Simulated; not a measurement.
**CH7BO2Si: trial inputs and their diagnosis**

3 inputs were typed for CH7BO2Si. Each is run as it stands; the log then has to tell whether the result can be used.

Method: the settings change from run to run; program: unnamed code, Gaussian basis.

### 1 The geometry

The geometry comes from an earlier relaxation with PBE0-D4 in a triple-zeta def2 set; it is a stationary point, not always the lowest conformer.

SMILES `BOC(O)[SiH3]`, 12 atoms, charge 0, spin multiplicity 1.

Atoms are counted from 1 here; the program's logs count them from 0.

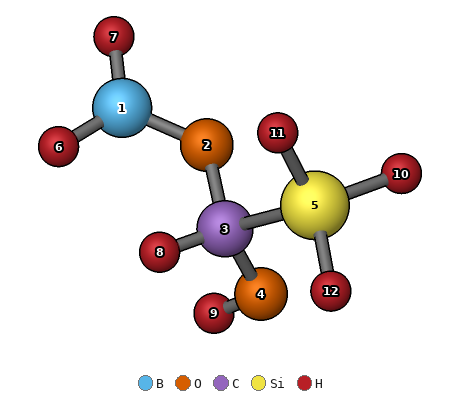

The structure; boron blue, oxygen orange, carbon purple, silicon yellow, hydrogen red; atoms are numbered from 1 in the order of the file.

As a file:

```xyz
12
charge 0, multiplicity 1
B    -0.25665    1.74787    1.17335
O    -0.12607    1.10604    0.00094
C    -0.41041   -0.28766   -0.13344
O    -1.40063   -0.48322   -1.08596
Si    1.16681   -1.18070   -0.73762
H    -0.65529    1.15368    2.14148
H     0.02998    2.90803    1.19523
H    -0.72264   -0.65889    0.85501
H    -2.23884   -0.14895   -0.74935
H     1.55395   -0.64652   -2.06468
H     2.24146   -0.92673    0.25618
H     0.89543   -2.63814   -0.81723
```

### 2 Input 1

in.yaml

```yaml
crystal:
  periodic: [false, false, false]
  atoms:
    - {symbol: B, position_ang: [-0.233150, 1.550131, 1.327573]}
    - {symbol: O, position_ang: [-0.055388, 0.966967, 0.074103]}
    - {symbol: C, position_ang: [-0.295454, -0.232237, -0.115150]}
    - {symbol: O, position_ang: [-1.494023, -0.554028, -1.036526]}
    - {symbol: Si, position_ang: [1.098980, -1.103779, -0.786789]}
    - {symbol: H, position_ang: [-0.611326, 1.222578, 2.107422]}
    - {symbol: H, position_ang: [-0.026910, 3.041997, 1.355283]}
    - {symbol: H, position_ang: [-0.683209, -0.677220, 0.699290]}
    - {symbol: H, position_ang: [-2.157003, -0.205166, -0.546893]}
    - {symbol: H, position_ang: [1.536999, -0.651573, -2.115959]}
    - {symbol: H, position_ang: [2.298132, -0.891048, 0.178702]}
    - {symbol: H, position_ang: [0.844551, -2.689298, -0.908570]}
basis:
  gaussian: {orbitals: cc-pVTZ-rifit}
hamiltonian: {xc: {name: B3LYP5}}
output: {forces: true}
```

On the command line:

```sh
$ dft run in.yaml --threads 4 --pin off --events-out ev --progress --plain --max-ram 10444MiB
```

Standard output:

```text
Functional definition: B3LYP5
  name "B3LYP5"
  cite "Stephens, Devlin, Chabalowski & Frisch, J. Phys. Chem. 98, 11623 (1994) doi:10.1021/j100096a001"
  cite "Becke, Phys. Rev. A 38, 3098 (1988) doi:10.1103/PhysRevA.38.3098"
  cite "Lee, Yang & Parr, Phys. Rev. B 37, 785 (1988) doi:10.1103/PhysRevB.37.785"
  cite "Vosko, Wilk & Nusair, Can. J. Phys. 58, 1200 (1980) doi:10.1139/p80-159"
  parameter a0 = 0.2
  parameter ax = 0.72
  parameter ac = 0.81
  exchange = (1 - a0 - ax)*slater_x + ax*b88_x + a0*exact_x
  correlation = (1 - ac)*vwn5_c + ac*lyp_c
1807 factors; their error is unknown
mean field evaluation 1: about -13635.4580 eV, gradient 3.3e1 eV
mean field evaluation 2: about -13634.5056 eV, gradient 4.2e1 eV
mean field evaluation 4: about -13637.2728 eV, gradient 2.1e0 eV
mean field evaluation 8: about -13637.2818 eV, gradient 6.0e-2 eV
mean field evaluation 16: about -13637.2816 eV, gradient 2.8e-4 eV
mean field -13637.28162116 eV, -501.1608558962 hartree, gradient 3.8e-5 eV, S^2 0.000000; 0 other end points of the search recorded, 0 dependent functions left out
the calculation of the forces begins
reference -13637.28182046 eV, -501.1608632203 hartree; 24, 24 occupied and 632, 632 virtual orbitals, 1807 factors
Total energy: -13637.28182046 eV, -501.1608632203 hartree
Atom 0 at    -0.233150     1.550131     1.327573 Å, force     5.357712     9.126166   -12.799290 eV/Å
Atom 1 at    -0.055388     0.966967     0.074103 Å, force     0.941873     9.126784     3.865205 eV/Å
Atom 2 at    -0.295454    -0.232237    -0.115150 Å, force    -4.982756    -6.788192    -4.294964 eV/Å
Atom 3 at    -1.494023    -0.554028    -1.036526 Å, force     5.757778    -0.075742    -0.758193 eV/Å
Atom 4 at     1.098980    -1.103779    -0.786789 Å, force     2.809091    -3.578164    -0.688103 eV/Å
Atom 5 at    -0.611326     1.222578     2.107422 Å, force    -4.786383    -5.366591    10.241264 eV/Å
Atom 6 at    -0.026910     3.041997     1.355283 Å, force    -0.233324    -3.953357    -0.157272 eV/Å
Atom 7 at    -0.683209    -0.677220     0.699290 Å, force    -0.553306    -1.858903     3.137606 eV/Å
Atom 8 at    -2.157003    -0.205166    -0.546893 Å, force    -3.308197     1.318657     1.874009 eV/Å
Atom 9 at     1.536999    -0.651573    -2.115959 Å, force    -0.185755     0.162973     0.084721 eV/Å
Atom 10 at     2.298132    -0.891048     0.178702 Å, force    -1.055972    -0.148968    -0.751726 eV/Å
Atom 11 at     0.844551    -2.689298    -0.908570 Å, force     0.239238     2.035337     0.246741 eV/Å
Dipole moment:    -0.181333    -0.022832     0.297083 e Å
```

Wall time 19 s (4 threads of Arm Neoverse V1, shared host); peak memory 2.5 GiB.

**Diagnosis.** The run converged, but a converged run isn't a right one. The set cc-pVTZ-rifit is made for fitting, not for orbitals. Its coordinates are also moved off the relaxed structure (shortest distance 0.89 Å, against 0.96 Å), and have to be restored too. Its energy is that of an unsuitable basis. Fix: name an orbital basis such as cc-pVTZ, and keep the fitting set for the fitting key.

### 3 Input 2

in.yaml

```yaml
crystal:
  periodic: [false, false, false]
  atoms:
    - {symbol: B, position_ang: [-0.256650, 1.747867, 1.173345]}
    - {symbol: O, position_ang: [-0.126074, 1.106043, 0.000944]}
    - {symbol: C, position_ang: [-0.410409, -0.287664, -0.133437]}
    - {symbol: O, position_ang: [-1.400632, -0.483215, -1.085962]}
    - {symbol: Si, position_ang: [1.166809, -1.180705, -0.737623]}
    - {symbol: H, position_ang: [-0.655292, 1.153679, 2.141479]}
    - {symbol: H, position_ang: [0.029977, 2.908027, 1.195226]}
    - {symbol: H, position_ang: [-0.722639, -0.658888, 0.855006]}
    - {symbol: H, position_ang: [-2.238840, -0.148954, -0.749348]}
    - {symbol: H, position_ang: [1.553950, -0.646518, -2.064683]}
    - {symbol: H, position_ang: [2.241465, -0.926733, 0.256180]}
    - {symbol: H, position_ang: [0.895434, -2.638140, -0.817228]}
basis:
  gaussian: {orbitals: aug-cc-pVTZ, final_grid: {core_spheres: 1, valence_spheres: 1, degree: 5}}
hamiltonian: {xc: {name: r2SCAN}}
scf: {lower_state_search: off}
```

Same command.

Standard output:

```text
Functional definition: r2SCAN
  name "r2SCAN"
  cite "Furness, Kaplan, Ning, Perdew & Sun, J. Phys. Chem. Lett. 11, 8208 (2020) doi:10.1021/acs.jpclett.0c02405"
  cite "Furness, Kaplan, Ning, Perdew & Sun, J. Phys. Chem. Lett. 11, 9248 (2020) doi:10.1021/acs.jpclett.0c03077"
  parent r2scan
  parameter k0 = 0.174
  parameter k1 = 0.065
  parameter a1 = 4.9479
  exchange = r2scan_x(k0 = k0, k1 = k1, a1 = a1)
  correlation = r2scan_c
these checks for a lower state are left out or cut short: stability, starts, cluster_reference, orbital_swaps, neighbouring_geometries, increment
1652 factors; their error is unknown
mean field evaluation 1: about -13790.3985 eV, gradient 6.4e1 eV
mean field evaluation 2: about -13771.0292 eV, gradient 1.2e2 eV
mean field evaluation 4: about -13797.8270 eV, gradient 8.7e0 eV
mean field evaluation 8: about -13746.0086 eV, gradient 1.9e2 eV
mean field evaluation 16: about -13773.5108 eV, gradient 7.9e0 eV
a density is far from that of the atoms, so the factors are made again for it
2972 factors; integrals over basis functions are off by at most 7.8e-4 eV
mean field evaluation 32: about -13770.4635 eV, gradient 2.0e1 eV
mean field -13787.39843254 eV, -506.6775469617 hartree, gradient 2.5e-6 eV, S^2 0.000000; 0 other end points of the search recorded, 0 dependent functions left out
reference -13787.39845655 eV, -506.6775478440 hartree; 24, 24 occupied and 371, 371 virtual orbitals, 2972 factors
Total energy: -13787.39845655 eV, -506.6775478440 hartree
Checks for a lower state left out: stability, starts, cluster_reference, orbital_swaps, neighbouring_geometries, increment
```

Run time: 33 s. Hardware: 4 threads of Arm Neoverse V1, shared host; peak memory 2.6 GiB.

Diagnosis: It ended without an error, which proves nothing about the input. The integration grid is far too coarse. Its energy carries the error of the grid. Fix: drop final_grid and take the default grid.

### 4 Input 3

in.yaml

```yaml
crystal:
  periodic: [false, false, false]
  atoms:
    - {symbol: B, position_ang: [-0.256650, 1.747867, 1.173345]}
    - {symbol: O, position_ang: [-0.126074, 1.106043, 0.000944]}
    - {symbol: C, position_ang: [-1.400632, -0.183215, -1.085962]}
    - {symbol: O, position_ang: [-1.400632, -0.483215, -1.085962]}
    - {symbol: Si, position_ang: [1.166809, -1.180705, -0.737623]}
    - {symbol: H, position_ang: [-0.655292, 1.153679, 2.141479]}
    - {symbol: H, position_ang: [0.029977, 2.908027, 1.195226]}
    - {symbol: H, position_ang: [-0.722639, -0.658888, 0.855006]}
    - {symbol: H, position_ang: [-2.238840, -0.148954, -0.749348]}
    - {symbol: H, position_ang: [1.553950, -0.646518, -2.064683]}
    - {symbol: H, position_ang: [2.241465, -0.926733, 0.256180]}
    - {symbol: H, position_ang: [0.895434, -2.638140, -0.817228]}
basis:
  gaussian: {orbitals: "6-31G*"}
magnetization: {spin_polarized: true, initial_magnetization: 2}
hamiltonian: {xc: {name: HF}}
correlation: {method: mp2}
accuracy: high
output: {forces: true}
```

Same command.

Standard output:

```text
Functional definition: HF
  name "HF"
  cite "Fock, Z. Phys. 61, 126 (1930) doi:10.1007/BF01340294"
  parent pbe
  exchange = exact_x
  correlation = 0
2077 factors; integrals over basis functions are off by at most 3.8e-9 eV
mean field evaluation 1: about -13157.4932 eV, gradient 4.4e1 eV
mean field evaluation 2: about -13157.8207 eV, gradient 4.4e1 eV
mean field evaluation 4: about -13165.6117 eV, gradient 8.0e0 eV
mean field evaluation 8: about -13166.5128 eV, gradient 1.9e0 eV
mean field evaluation 16: about -13166.8872 eV, gradient 3.9e-1 eV
mean field evaluation 32: about -13165.6639 eV, gradient 9.1e0 eV
mean field evaluation 64: about -13166.8917 eV, gradient 2.5e-1 eV
mean field evaluation 96: about -13166.8924 eV, gradient 2.6e-1 eV
mean field evaluation 128: about -13166.8969 eV, gradient 4.4e-7 eV
mean field -13166.89686074 eV, -483.8745347888 hartree, gradient 2.8e-8 eV, S^2 2.036825; 7 other end points of the search recorded, 0 dependent functions left out
9 core orbitals not correlated: weight in the atoms' cores, before any rotation towards them, 0.993 or more for the frozen orbitals, at most 0.003 for the correlated occupied ones
reference -13166.89686074 eV, -483.8745347888 hartree; 16, 14 occupied and 68, 70 virtual orbitals, 2077 factors
second order -13.61821163 eV of doubles, -0.00000000 eV of singles
the calculation of the forces begins
Total energy: -13180.51507237 eV, -484.3749948355 hartree
Atom 0 at    -0.256650     1.747867     1.173345 Å, force     0.365177    -1.256058    -3.110423 eV/Å
Atom 1 at    -0.126074     1.106043     0.000944 Å, force    -1.108361    -4.358568    -0.508115 eV/Å
Atom 2 at    -1.400632    -0.183215    -1.085962 Å, force    15.332547  3888.359099   -10.901764 eV/Å
Atom 3 at    -1.400632    -0.483215    -1.085962 Å, force    30.136820 -3894.955614    -6.333747 eV/Å
Atom 4 at     1.166809    -1.180705    -0.737623 Å, force     2.557958     1.167589    -0.926235 eV/Å
Atom 5 at    -0.655292     1.153679     2.141479 Å, force    -0.217886     0.089004     0.915369 eV/Å
Atom 6 at     0.029977     2.908027     1.195226 Å, force     0.081396     0.709743     0.809895 eV/Å
Atom 7 at    -0.722639    -0.658888     0.855006 Å, force    -1.212803     0.576302     2.077126 eV/Å
Atom 8 at    -2.238840    -0.148954    -0.749348 Å, force   -44.721631    10.031033    17.920051 eV/Å
Atom 9 at     1.553950    -0.646518    -2.064683 Å, force    -0.191774    -0.144720    -0.055390 eV/Å
Atom 10 at     2.241465    -0.926733     0.256180 Å, force    -0.669466    -0.002129     0.029473 eV/Å
Atom 11 at     0.895434    -2.638140    -0.817228 Å, force    -0.351977    -0.215681     0.083759 eV/Å
Dipole moment:     0.168556    -2.075517    -1.399455 e Å
```

It took 8.5 s on 4 threads of Arm Neoverse V1, shared host; peak memory 0.73 GiB.

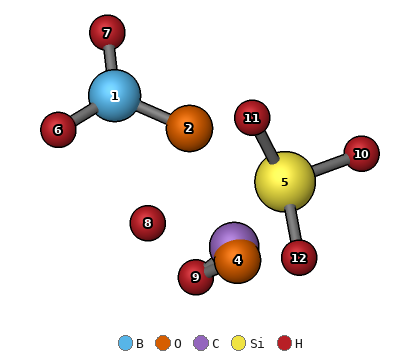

The geometry of this input.

Diagnosis: It ended without an error, which proves nothing about the input. One atom was put on top of another. The shortest distance is 0.30 Å (C3–O4), against 0.96 Å in the relaxed molecule. It also asks for charge 0 and multiplicity 3, another species or state than the molecule above. Its energy is no property of the relaxed molecule. To mend it, restore the atom's position, and set charge and spin to those of the species named.

### 5 Summary

```
input                 level      ended                                                        cause   time
    1  B3LYP5/cc-pVTZ-rifit  converged  the set cc-pVTZ-rifit is made for fitting, not for orbitals   19 s
    2    r2SCAN/aug-cc-pVTZ  converged                       the integration grid is far too coarse   33 s
    3            MP2/6-31G*  converged                           one atom was put on top of another  8.5 s
```

3 converged. The dangerous case is the input that converges on a wrong geometry, charge, spin, basis or grid: often only a look at the input shows it.
